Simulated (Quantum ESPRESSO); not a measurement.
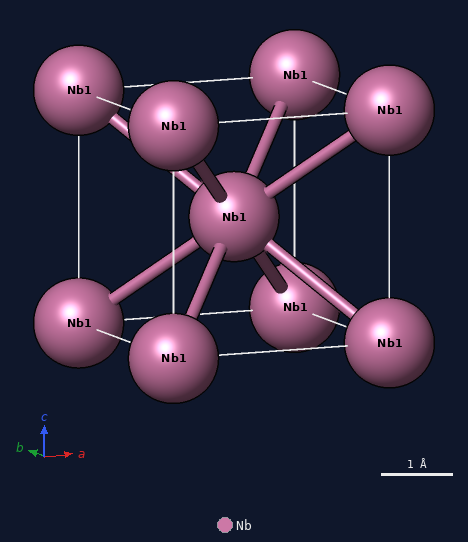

*The structure as given in the input (ball-and-stick view of the cell 2 times as large as that of the calculation, set on its symmetry axes, seen slightly off an axis; atoms are numbered from 1 in the order of the input). An atom can appear more than once, as a periodic image.*

# Band-structure run of Nb (part 1 of 2)

- system: Nb (Im-3m, 1 atom in the cell)
- method: Kohn-Sham DFT of a periodic cell, PBEsol, spin-orbit coupling, PseudoDojo 0.4 FR PBEsol standard, no spin polarisation (Quantum ESPRESSO 7.5)

The structure derives from an entry of the Crystallography Open Database.

The input
```
&CONTROL
  calculation = 'scf'
  prefix = 'pwscf'
  outdir = './tmp'
  pseudo_dir = './pseudo'
  tprnfor = .true.
  tstress = .true.
  disk_io = 'low'
/
&SYSTEM
  ibrav = 0
  nat = 1
  ntyp = 1
  ecutwfc = 82
  nbnd = 24
  occupations = 'smearing'
  smearing = 'fd'
  degauss = 0.00367493
  noncolin = .true.
  lspinorb = .true.
/
&ELECTRONS
  conv_thr = 2d-10
  electron_maxstep = 120
  mixing_beta = 0.5
/
ATOMIC_SPECIES
Nb    92.9064 Nb.upf
CELL_PARAMETERS angstrom
  -1.6639500000    1.6639500000    1.6639500000
   1.6639500000   -1.6639500000    1.6639500000
   1.6639500000    1.6639500000   -1.6639500000
ATOMIC_POSITIONS crystal
Nb     0.0000000000    0.0000000000    0.0000000000
K_POINTS automatic
11 11 11 0 0 0
```

File bands.in
```
&CONTROL
  calculation = 'bands'
  prefix = 'pwscf'
  outdir = './tmp'
  pseudo_dir = './pseudo'
  disk_io = 'low'
  verbosity = 'high'
/
&SYSTEM
  ibrav = 0
  nat = 1
  ntyp = 1
  ecutwfc = 82
  nbnd = 24
  occupations = 'smearing'
  smearing = 'fd'
  degauss = 0.00367493
  noncolin = .true.
  lspinorb = .true.
/
&ELECTRONS
  conv_thr = 1d-08
  electron_maxstep = 120
  mixing_beta = 0.5
  diago_full_acc = .true.
  startingwfc = 'random'
/
ATOMIC_SPECIES
Nb    92.9064 Nb.upf
CELL_PARAMETERS angstrom
  -1.6639500000    1.6639500000    1.6639500000
   1.6639500000   -1.6639500000    1.6639500000
   1.6639500000    1.6639500000   -1.6639500000
ATOMIC_POSITIONS crystal
Nb     0.0000000000    0.0000000000    0.0000000000
K_POINTS crystal
60
 0.0000000000  0.0000000000  0.0000000000 1
 0.0416666667 -0.0416666667  0.0416666667 1
 0.0833333333 -0.0833333333  0.0833333333 1
 0.1250000000 -0.1250000000  0.1250000000 1
 0.1666666667 -0.1666666667  0.1666666667 1
 0.2083333333 -0.2083333333  0.2083333333 1
 0.2500000000 -0.2500000000  0.2500000000 1
 0.2916666667 -0.2916666667  0.2916666667 1
 0.3333333333 -0.3333333333  0.3333333333 1
 0.3750000000 -0.3750000000  0.3750000000 1
 0.4166666667 -0.4166666667  0.4166666667 1
 0.4583333333 -0.4583333333  0.4583333333 1
 0.5000000000 -0.5000000000  0.5000000000 1
 0.4375000000 -0.4375000000  0.5000000000 1
 0.3750000000 -0.3750000000  0.5000000000 1
 0.3125000000 -0.3125000000  0.5000000000 1
 0.2500000000 -0.2500000000  0.5000000000 1
 0.1875000000 -0.1875000000  0.5000000000 1
 0.1250000000 -0.1250000000  0.5000000000 1
 0.0625000000 -0.0625000000  0.5000000000 1
 0.0000000000  0.0000000000  0.5000000000 1
 0.0000000000  0.0000000000  0.4444444444 1
 0.0000000000  0.0000000000  0.3888888889 1
 0.0000000000  0.0000000000  0.3333333333 1
 0.0000000000  0.0000000000  0.2777777778 1
 0.0000000000  0.0000000000  0.2222222222 1
 0.0000000000  0.0000000000  0.1666666667 1
 0.0000000000  0.0000000000  0.1111111111 1
 0.0000000000  0.0000000000  0.0555555556 1
 0.0000000000  0.0000000000  0.0000000000 1
 0.0227272727  0.0227272727  0.0227272727 1
 0.0454545455  0.0454545455  0.0454545455 1
 0.0681818182  0.0681818182  0.0681818182 1
 0.0909090909  0.0909090909  0.0909090909 1
 0.1136363636  0.1136363636  0.1136363636 1
 0.1363636364  0.1363636364  0.1363636364 1
 0.1590909091  0.1590909091  0.1590909091 1
 0.1818181818  0.1818181818  0.1818181818 1
 0.2045454545  0.2045454545  0.2045454545 1
 0.2272727273  0.2272727273  0.2272727273 1
 0.2500000000  0.2500000000  0.2500000000 1
 0.2708333333  0.1875000000  0.2708333333 1
 0.2916666667  0.1250000000  0.2916666667 1
 0.3125000000  0.0625000000  0.3125000000 1
 0.3333333333  0.0000000000  0.3333333333 1
 0.3541666667 -0.0625000000  0.3541666667 1
 0.3750000000 -0.1250000000  0.3750000000 1
 0.3958333333 -0.1875000000  0.3958333333 1
 0.4166666667 -0.2500000000  0.4166666667 1
 0.4375000000 -0.3125000000  0.4375000000 1
 0.4583333333 -0.3750000000  0.4583333333 1
 0.4791666667 -0.4375000000  0.4791666667 1
 0.5000000000 -0.5000000000  0.5000000000 1
 0.2500000000  0.2500000000  0.2500000000 1
 0.2083333333  0.2083333333  0.2916666667 1
 0.1666666667  0.1666666667  0.3333333333 1
 0.1250000000  0.1250000000  0.3750000000 1
 0.0833333333  0.0833333333  0.4166666667 1
 0.0416666667  0.0416666667  0.4583333333 1
 0.0000000000  0.0000000000  0.5000000000 1
```

Hardware: 2 threads of Intel Xeon @ 2.50GHz (Skylake/Cascade Lake), 189 GiB of memory available, shared host.

Launch command:
```bash
OMP_NUM_THREADS=1 mpirun -n 2 pw.x -nk 2 -in pw.in > pw.out
OMP_NUM_THREADS=1 mpirun -n 2 pw.x -nk 2 -in bands.in > bands.out
```

What the program printed
```
This program is part of the open-source Quantum ESPRESSO suite
     for quantum simulation of materials; please cite
         "P. Giannozzi et al., J. Phys.:Condens. Matter 21 395502 (2009);
         "P. Giannozzi et al., J. Phys.:Condens. Matter 29 465901 (2017);
         "P. Giannozzi et al., J. Chem. Phys. 152 154105 (2020);
          URL
     in publications or presentations arising from this work. More details at

     Message from routine setup:
     using ibrav=0 with symmetry is DISCOURAGED, use correct ibrav instead

     K-points division:     npool     =       2
     Subspace diagonalization in iterative solution of the eigenvalue problem:
     a serial algorithm will be used

     G-vector sticks info
     --------------------
     sticks:   dense  smooth     PW     G-vecs:    dense   smooth      PW
     Sum         731     731    229                12527    12527    2171

     Using Slab Decomposition

     bravais-lattice index     =            0
     lattice parameter (alat)  =       5.4463  a.u.
     unit-cell volume          =     124.3591 (a.u.)^3
     number of atoms/cell      =            1
     number of atomic types    =            1
     number of electrons       =        13.00
     number of Kohn-Sham states=           24
     kinetic-energy cutoff     =      82.0000  Ry
     charge density cutoff     =     328.0000  Ry
     scf convergence threshold =      2.0E-10
     mixing beta               =       0.5000
     number of iterations used =            8  plain     mixing
     Exchange-correlation= PBESOL
                           (   1   4  10   8   0   0   0)
     Non magnetic calculation with spin-orbit

     celldm(1)=   5.446278  celldm(2)=   0.000000  celldm(3)=   0.000000
     celldm(4)=   0.000000  celldm(5)=   0.000000  celldm(6)=   0.000000

     crystal axes: (cart. coord. in units of alat)
               a(1) = (  -0.577350   0.577350   0.577350 )
               a(2) = (   0.577350  -0.577350   0.577350 )
               a(3) = (   0.577350   0.577350  -0.577350 )

     reciprocal axes: (cart. coord. in units 2 pi/alat)
               b(1) = ( -0.000000  0.866025  0.866025 )
               b(2) = (  0.866025 -0.000000  0.866025 )
               b(3) = (  0.866025  0.866025  0.000000 )

     PseudoPot. # 1 for Nb read from file:
     Nb.upf
     Pseudo is Norm-conserving + core correction, Zval = 13.0
     Generated using ONCVPSP code by D. R. Hamann
     Using radial grid of 1660 points, 10 beta functions with:
                l(1) =   0
                l(2) =   0
                l(3) =   1
                l(4) =   1
                l(5) =   1
                l(6) =   1
                l(7) =   2
                l(8) =   2
                l(9) =   2
               l(10) =   2

     atomic species   valence    mass     pseudopotential
     Nb               13.00    92.90640     Nb( 1.00)

     48 Sym. Ops., with inversion, found

   Cartesian axes

     site n.     atom                  positions (alat units)
         1        Nb     tau(   1) = (   0.0000000   0.0000000   0.0000000  )

     number of k points=    56  Fermi-Dirac smearing, width (Ry)=  0.0037
                       cart. coord. in units 2pi/alat
        k(    1) = (   0.0000000   0.0000000   0.0000000), wk =   0.0007513
        k(    2) = (   0.0787296   0.0787296   0.0000000), wk =   0.0090158
        k(    3) = (   0.1574592   0.1574592   0.0000000), wk =   0.0090158
        k(    4) = (   0.2361887   0.2361887   0.0000000), wk =   0.0090158
        k(    5) = (   0.3149183   0.3149183   0.0000000), wk =   0.0090158
        k(    6) = (   0.3936479   0.3936479   0.0000000), wk =   0.0090158
        k(    7) = (   0.1574592   0.0787296   0.0787296), wk =   0.0180316
        k(    8) = (   0.2361887   0.1574592   0.0787296), wk =   0.0360631
        k(    9) = (   0.3149183   0.2361887   0.0787296), wk =   0.0360631
        k(   10) = (   0.3936479   0.3149183   0.0787296), wk =   0.0360631
        k(   11) = (   0.4723775   0.3936479   0.0787296), wk =   0.0180316
        k(   12) = (   0.3149183   0.1574592   0.1574592), wk =   0.0180316
        k(   13) = (   0.3936479   0.2361887   0.1574592), wk =   0.0360631
        k(   14) = (   0.4723775   0.3149183   0.1574592), wk =   0.0360631
        k(   15) = (   0.4723775   0.2361887   0.2361887), wk =   0.0180316
        k(   16) = (   0.5511071   0.3149183   0.2361887), wk =   0.0180316
        k(   17) = (   0.1574592   0.1574592   0.1574592), wk =   0.0060105
        k(   18) = (   0.2361887   0.2361887   0.1574592), wk =   0.0180316
        k(   19) = (   0.3149183   0.3149183   0.1574592), wk =   0.0180316
        k(   20) = (   0.3936479   0.3936479   0.1574592), wk =   0.0180316
        k(   21) = (  -0.0000000  -0.0000000   0.1574592), wk =   0.0045079
        k(   22) = (   0.3149183   0.2361887   0.2361887), wk =   0.0180316
        k(   23) = (   0.3936479   0.3149183   0.2361887), wk =   0.0360631
        k(   24) = (   0.4723775   0.3936479   0.2361887), wk =   0.0180316
        k(   25) = (   0.0000000  -0.0787296   0.2361887), wk =   0.0180316
        k(   26) = (   0.4723775   0.3149183   0.3149183), wk =   0.0180316
        k(   27) = (  -0.0000000  -0.1574592   0.3149183), wk =   0.0180316
        k(   28) = (   0.0787296  -0.0787296   0.3149183), wk =   0.0180316
        k(   29) = (  -0.0000000  -0.2361887   0.3936479), wk =   0.0180316
        k(   30) = (   0.0787296  -0.1574592   0.3936479), wk =   0.0360631
        k(   31) = (  -0.0000000  -0.3149183   0.4723775), wk =   0.0180316
        k(   32) = (   0.0787296  -0.2361887   0.4723775), wk =   0.0360631
        k(   33) = (   0.1574592  -0.1574592   0.4723775), wk =   0.0180316
        k(   34) = (  -0.7872958  -0.3149183  -0.3149183), wk =   0.0180316
        k(   35) = (  -0.7085662  -0.2361887  -0.3149183), wk =   0.0360631
        k(   36) = (  -0.6298367  -0.2361887  -0.2361887), wk =   0.0060105
        k(   37) = (   0.3149183   0.3149183   0.3149183), wk =   0.0060105
        k(   38) = (   0.3936479   0.3936479   0.3149183), wk =   0.0180316
        k(   39) = (   0.0000000   0.0000000   0.3149183), wk =   0.0045079
        k(   40) = (   0.4723775   0.3936479   0.3936479), wk =   0.0060105
        k(   41) = (  -0.0000000  -0.0787296   0.3936479), wk =   0.0180316
        k(   42) = (  -0.0000000  -0.1574592   0.4723775), wk =   0.0180316
        k(   43) = (   0.0787296  -0.0787296   0.4723775), wk =   0.0180316
        k(   44) = (  -0.0000000  -0.2361887   0.5511071), wk =   0.0180316
        k(   45) = (   0.0787296  -0.1574592   0.5511071), wk =   0.0360631
        k(   46) = (  -0.7872958  -0.2361887  -0.2361887), wk =   0.0180316
        k(   47) = (  -0.7085662  -0.1574592  -0.2361887), wk =   0.0180316
        k(   48) = (  -0.0000000  -0.0000000   0.4723775), wk =   0.0045079
        k(   49) = (  -0.0000000  -0.0787296   0.5511071), wk =   0.0180316
        k(   50) = (  -0.0000000  -0.1574592   0.6298367), wk =   0.0180316
        k(   51) = (   0.0787296  -0.0787296   0.6298367), wk =   0.0180316
        k(   52) = (  -0.7872958  -0.1574592  -0.1574592), wk =   0.0180316
        k(   53) = (  -0.0000000  -0.0000000   0.6298367), wk =   0.0045079
        k(   54) = (  -0.0000000  -0.0787296   0.7085662), wk =   0.0180316
        k(   55) = (  -0.7872958  -0.0787296  -0.0787296), wk =   0.0060105
        k(   56) = (  -0.0000000  -0.0000000   0.7872958), wk =   0.0045079

     Dense  grid:    12527 G-vectors     FFT dimensions: (  32,  32,  32)

     Initial potential from superposition of free atoms

     starting charge      12.9979, renormalised to      13.0000
     Starting wfcs are   20 randomized atomic wfcs +    4 random wfcs

     Self-consistent Calculation

     iteration #  1     ecut=    82.00 Ry     beta= 0.50
     Davidson diagonalization with overlap
     ethr =  1.00E-02,  avg # of iterations =  3.7

     Threshold (ethr) on eigenvalues was too large:
     Diagonalizing with lowered threshold

     Davidson diagonalization with overlap
     ethr =  7.34E-04,  avg # of iterations =  1.2

     total energy              =    -124.48983907 Ry
     estimated scf accuracy    <       0.09741916 Ry

     iteration #  2     ecut=    82.00 Ry     beta= 0.50
     Davidson diagonalization with overlap
     ethr =  7.49E-04,  avg # of iterations =  2.1

     total energy              =    -124.50215764 Ry
     estimated scf accuracy    <       0.00367529 Ry

     iteration #  3     ecut=    82.00 Ry     beta= 0.50
     Davidson diagonalization with overlap
     ethr =  2.83E-05,  avg # of iterations =  2.4

     total energy              =    -124.50239454 Ry
     estimated scf accuracy    <       0.00044779 Ry

     iteration #  4     ecut=    82.00 Ry     beta= 0.50
     Davidson diagonalization with overlap
     ethr =  3.44E-06,  avg # of iterations =  2.8

     total energy              =    -124.50241187 Ry
     estimated scf accuracy    <       0.00000630 Ry

     iteration #  5     ecut=    82.00 Ry     beta= 0.50
     Davidson diagonalization with overlap
     ethr =  4.85E-08,  avg # of iterations =  2.1

     total energy              =    -124.50241408 Ry
     estimated scf accuracy    <       0.00000073 Ry

     iteration #  6     ecut=    82.00 Ry     beta= 0.50
     Davidson diagonalization with overlap
     ethr =  5.63E-09,  avg # of iterations =  1.9

     total energy              =    -124.50241422 Ry
     estimated scf accuracy    <          7.7E-09 Ry

     iteration #  7     ecut=    82.00 Ry     beta= 0.50
     Davidson diagonalization with overlap
     ethr =  5.95E-11,  avg # of iterations =  2.0

     total energy              =    -124.50241423 Ry
     estimated scf accuracy    <          2.9E-10 Ry

     iteration #  8     ecut=    82.00 Ry     beta= 0.50
     Davidson diagonalization with overlap
     ethr =  2.19E-12,  avg # of iterations =  1.7

     End of self-consistent calculation

          k = 0.0000 0.0000 0.0000 (  1553 PWs)   bands (ev):

   -36.8799 -36.8799 -13.7710 -13.7710 -11.5719 -11.5719 -11.5719 -11.5719
    11.4872  11.4872  17.7128  17.7128  17.7128  17.7128  17.8220  17.8220
    20.5867  20.5867  20.5867  20.5867  31.6006  31.6006  31.6006  31.6006

          k = 0.0787 0.0787 0.0000 (  1533 PWs)   bands (ev):

   -36.8622 -36.8622 -13.8136 -13.8136 -11.6559 -11.6559 -11.5883 -11.5883
    11.8154  11.8154  17.5433  17.5433  17.6936  17.6936  18.0748  18.0748
    20.3081  20.3081  20.5908  20.5908  31.8528  31.8533  32.2950  32.2957

          k = 0.1575 0.1575 0.0000 (  1549 PWs)   bands (ev):

   -36.8145 -36.8145 -13.9344 -13.9344 -11.8685 -11.8685 -11.6303 -11.6303
    12.6750  12.6750  17.0644  17.0644  17.4389  17.4389  18.9898  18.9898
    20.0038  20.0038  20.6391  20.6391  32.1429  32.1429  33.4035  33.4040

          k = 0.2362 0.2362 0.0000 (  1553 PWs)   bands (ev):

   -36.7513 -36.7513 -14.1071 -14.1071 -12.1205 -12.1205 -11.6809 -11.6809
    13.5896  13.5896  16.5098  16.5098  17.3148  17.3148  20.1527  20.1527
    20.4041  20.4041  20.7940  20.7940  31.3628  31.3628  32.7387  32.7387

          k = 0.3149 0.3149 0.0000 (  1565 PWs)   bands (ev):

   -36.6925 -36.6925 -14.2798 -14.2798 -12.3276 -12.3276 -11.7235 -11.7235
    13.8669  13.8669  16.0584  16.0584  18.1243  18.1243  20.4996  20.4996
    21.0307  21.0307  22.0753  22.0753  29.9977  29.9977  30.8264  30.8264

          k = 0.3936 0.3936 0.0000 (  1556 PWs)   bands (ev):

   -36.6573 -36.6573 -14.3883 -14.3883 -12.4405 -12.4405 -11.7472 -11.7472
    13.7633  13.7633  15.8111  15.8111  19.3161  19.3161  20.6277  20.6277
    21.2395  21.2395  23.4036  23.4036  29.0900  29.0900  29.3457  29.3457

          k = 0.1575 0.0787 0.0787 (  1534 PWs)   bands (ev):

   -36.8295 -36.8295 -13.8951 -13.8951 -11.7996 -11.7996 -11.6223 -11.6223
    12.4189  12.4189  17.2932  17.2932  17.3985  17.3985  18.7478  18.7478
    19.9387  19.9387  20.7011  20.7011  32.3196  32.3196  32.9911  32.9911

          k = 0.2362 0.1575 0.0787 (  1555 PWs)   bands (ev):

   -36.7740 -36.7740 -14.0404 -14.0404 -12.0228 -12.0228 -11.6791 -11.6791
    13.3855  13.3855  16.7847  16.7847  17.0579  17.0579  19.7851  19.7851
    20.0153  20.0153  20.9056  20.9056  32.2531  32.2531  33.2180  33.2180

          k = 0.3149 0.2362 0.0787 (  1568 PWs)   bands (ev):

   -36.7129 -36.7129 -14.2096 -14.2096 -12.2460 -12.2460 -11.7357 -11.7357
    14.0564  14.0564  16.2845  16.2845  17.2622  17.2622  20.1009  20.1009
    21.1046  21.1046  21.6507  21.6507  30.8363  30.8363  31.9068  31.9068

          k = 0.3936 0.3149 0.0787 (  1564 PWs)   bands (ev):
```

The PBEsol band structure with spin-orbit coupling behind this took 86 s on 2 MPI ranks of Intel Xeon at 2.5 GHz (Skylake/Cascade Lake). The machine was shared with other jobs, which can slow a run.
